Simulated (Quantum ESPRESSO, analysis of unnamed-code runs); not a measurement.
# Vibrations at O_N in Si3N4 (P6_3/m) from displaced atoms (Quantum ESPRESSO), part 2 of 2

Aim: the highest vibrational modes at O_N in Si3N4 (P6_3/m), charge −1, from forces under small displacements. Model: a cell of 126 host atoms with 1 N taken out and 1 O put in.

Quantum ESPRESSO 7.5; Quantum ESPRESSO plane-wave DFT, PBEsol, GBRV 1.5 PBEsol potentials; relaxation and finite-displacement force constants of a defect supercell.

So far: Set-up; Relaxation.

### 2. Relaxation (continued)

Level of this step: Quantum ESPRESSO plane-wave DFT, PBEsol, GBRV 1.5 PBEsol potentials; relaxation of all atoms of a defect supercell at fixed charge in a uniform background (Quantum ESPRESSO).

The steps of the relaxation (22 of 55):

```
step  energy less that of the first step (eV)
   0                                   0.0000
   3                                  -1.3480
   5                                  -1.3886
   8                                  -1.4123
  10                                  -1.4305
  13                                  -1.5661
  15                                  -1.7011
  18                                  -2.4207
  21                                  -2.6437
  23                                  -2.7244
  26                                  -2.7693
  28                                  -2.7809
  31                                  -2.7891
  33                                  -2.7916
  36                                  -2.7950
  39                                  -2.8002
  41                                  -2.8071
  44                                  -2.8212
  46                                  -2.8273
  49                                  -2.8315
  51                                  -2.8329
  54                                  -2.8337
```

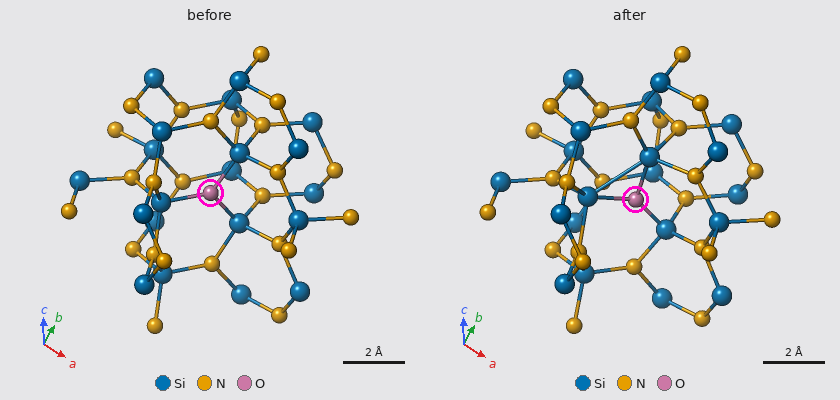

Before and after: the atoms that start within 5 Å of the centre. O83, which moves most, is ringed if it is among them.

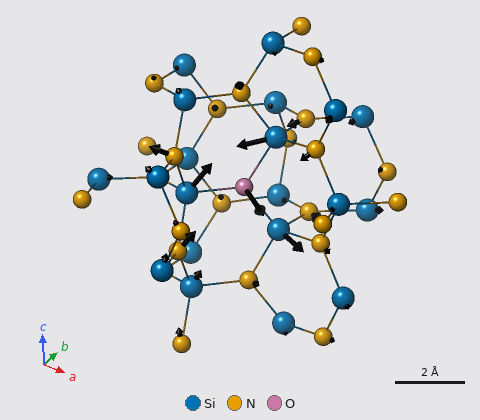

Displacements in the relaxation near the centre, exaggerated; the longest in the cell stands for 0.51 Å.

The atoms that moved most (Å):

```
 atom      dx      dy      dz  length
  O83  -0.231   0.211  -0.403   0.510
Si101  -0.010  -0.357  -0.062   0.362
 Si56  -0.001   0.236   0.261   0.352
 Si59  -0.036   0.218  -0.240   0.326
 N116   0.025  -0.222   0.118   0.252
  N74   0.018   0.158   0.174   0.235
  N66  -0.084   0.105  -0.121   0.180
 N108   0.042  -0.152  -0.033   0.161
```

From the first step to the last the energy fell by 2.834 eV, and the largest move was 0.51 Å (O83).

### 3. Displaced atoms

Forces at +u and −u give one row of force constants by a central difference; the threshold is tighter, since small differences of forces are read.

4 atoms, the light atom and those nearest to it (Si56, Si59, O83 and Si101) are moved by ±0.015 Å along x, y and z, one at a time: 24 runs. The first:

pw.in reads:

```
&CONTROL
  calculation = 'scf'
  prefix = 'pwscf'
  outdir = './tmp'
  pseudo_dir = './pseudo'
  tprnfor = .true.
  disk_io = 'low'
/
&SYSTEM
  ibrav = 0
  A = 13.21198158
  nat = 126
  ntyp = 3
  ecutwfc = 45
  ecutrho = 360
  nbnd = 297
  occupations = 'smearing'
  smearing = 'fd'
  degauss = 0.00073499
  tot_charge = -1
  nosym = .true.
/
&ELECTRONS
  conv_thr = 3d-09
  electron_maxstep = 100
  mixing_beta = 0.5
  startingpot = 'file'
  startingwfc = 'file'
/
ATOMIC_SPECIES
Si    28.0850 si_pbesol_v1.uspp.F.UPF
N     14.0070 n_pbesol_v1.2.uspp.F.UPF
O     15.9990 o_pbesol_v1.2.uspp.F.UPF
CELL_PARAMETERS alat
   0.8660254014    0.5000000036    0.0000000000
  -0.8660254014    0.5000000036    0.0000000000
   0.0000000000    0.0000000000    0.6611296058
ATOMIC_POSITIONS alat
Si    -0.6809527142    0.4138819975    0.1641143018
Si    -0.1043826071    0.4137836461    0.1653863973
[... 53 atom lines left out ...]
Si     0.1214611287    0.3996363694    0.4062640633
[... 2 atom lines left out ...]
Si     0.1002599602    0.6020844222    0.2587963702
[... 14 atom lines left out ...]
N      0.1845392476    0.3615108640    0.2875067463
[... 8 atom lines left out ...]
O      0.0891783189    0.5282311407    0.3543867702
[... 17 atom lines left out ...]
Si     0.1052213398    0.5605900581    0.4911191399
[... 21 atom lines left out ...]
N      0.2093465661    0.6546600774    0.4914265566
[... 2 atom lines left out ...]
N      0.6860124718    0.5148950655    0.6055169534
K_POINTS gamma
```

Launch:

```console
$ OMP_NUM_THREADS=1 mpirun -n 4 pw.x -in pw.in > pw.out
```

Output:

```text
[shortened: banners, details of potentials and solvers, and blank lines are left out]
[banner, memory and clock lines left out]
     gamma-point specific algorithms are used
     one sub-group per band group will be used
     bravais-lattice index     =            0
     lattice parameter (alat)  =      24.9670  a.u.
     unit-cell volume          =    8910.8210 (a.u.)^3
     number of atoms/cell      =          126
     number of atomic types    =            3
     number of electrons       =       578.00
     number of Kohn-Sham states=          297
     kinetic-energy cutoff     =      45.0000  Ry
     charge density cutoff     =     360.0000  Ry
     scf convergence threshold =      3.0E-09
     mixing beta               =       0.5000
     number of iterations used =            8  plain     mixing
     Exchange-correlation= SLA  PW   PSX  PSC
                           (   1   4  10   8   0   0   0)
     crystal axes: (cart. coord. in units of alat)
[...]
The initial density is read from file :
     ./tmp/pwscf.save/charge-density
     Self-consistent Calculation
     iteration #  1     ecut=    45.00 Ry     beta= 0.50
     total energy              =   -1985.08821591 Ry
     estimated scf accuracy    <       0.00292974 Ry
     iteration #  2     ecut=    45.00 Ry     beta= 0.50
[...]
total energy              =   -1985.08928236 Ry
     estimated scf accuracy    <       0.00000001 Ry
     iteration #  8     ecut=    45.00 Ry     beta= 0.50
[...]
k = 0.0000 0.0000 0.0000 ( 22728 PWs)   bands (ev):
   -11.7707 -10.0431  -9.4756  -9.4611  -9.3726  -9.3401  -9.2617  -9.0596
[...]
the Fermi energy is    11.3052 ev
!    total energy              =   -1985.08928236 Ry
     estimated scf accuracy    <          2.5E-09 Ry
[...]
convergence has been achieved in   8 iterations
     Forces acting on atoms (cartesian axes, Ry/au):
     atom    1 type  1   force =     0.00010623   -0.00000532   -0.00003437
[...]
Total force =     0.015991     Total SCF correction =     0.000115
```

Force on O83 when it is itself moved (eV/Å):

```
move       Fx       Fy       Fz
  −x   0.0460  -0.0066  -0.0329
  +x  -0.0566  -0.0064   0.0228
  −y  -0.0081   0.3097  -0.2448
  +y  -0.0080  -0.3207   0.2476
  −z  -0.0363  -0.2645   0.4483
  +z   0.0195   0.2278  -0.4439
```

### 4. The modes

The force constants among the moved atoms are symmetrised, corrected on the diagonal by the sum over all atoms, weighted by the masses and diagonalised.

Frequencies (cm⁻¹): 197, 337, 356, 377, 399, 472, 496, 532, 597, 623, 649, 972.

The highest, neighbours within 1.3 cm⁻¹ together:

```
mode (cm⁻¹)  modes   mostly on  share
        972      1         O83   0.69
        649      1        Si59   0.89
        623      1  3 Si atoms   0.89
        597      1        Si59   0.99
        532      1  2 Si atoms   0.99
        496      1  2 Si atoms   0.85
        472      1  3 Si atoms   0.96
        399      1  3 Si atoms   0.82
```

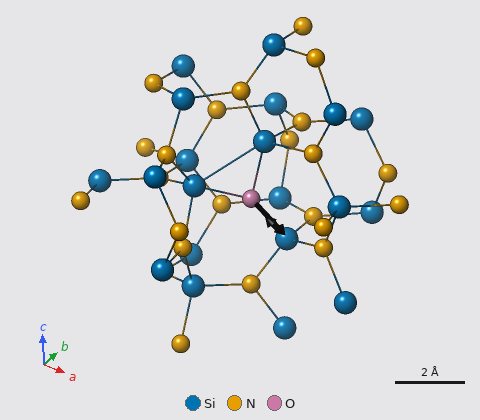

Displacements in the mode at 972 cm⁻¹; arrows are exaggerated.

With one mass changed (modes that lie mostly on that atom and can be followed):

```
atom  new mass (u)  mode (cm⁻¹)  with the new mass (cm⁻¹)  old over new
 O83        17.999          972                       935         1.040
 O83        17.999          356                       349         1.020
 O83        17.999          198                       187         1.058
```

### 5. What came out

```json
{"atoms displaced": "4", "highest modes": "972, 649, 623, 597 cm⁻¹", "highest mode lies on": "O83, share 0.69"}
```

In words: The highest mode lies at 972 cm⁻¹, with a share of 0.69 on O83. In the relaxed cell the nearest neighbours of O83 are Si59 at 1.60 Å, Si101 at 1.87 Å and Si56 at 1.88 Å. A mass of 18.00 u on O83 moves the 972 cm⁻¹ mode to 935 cm⁻¹, a ratio of 1.040 against 1.061 for the atom alone on a fixed wall. The host's spectrum isn't part of this session; modes inside it are discrete here only because the other atoms are held. Limits: harmonic modes at zero temperature, one cell at the zone centre, and PBEsol's own bond lengths, which move frequencies by a few per cent; hydrogen in a bridge or a short hydrogen bond is strongly anharmonic, and modes on the outer displaced atoms depend on the cut.

[Logs are printed without paths, hosts, clocks, repeated set-up lines and the standing remarks that a program may print on its own settings, such as how far it seeks lower states.]

[Hosts, paths, dates, database ids (printed as entryN), source tags and the programs' standing remarks are cut or masked in the printed files.]
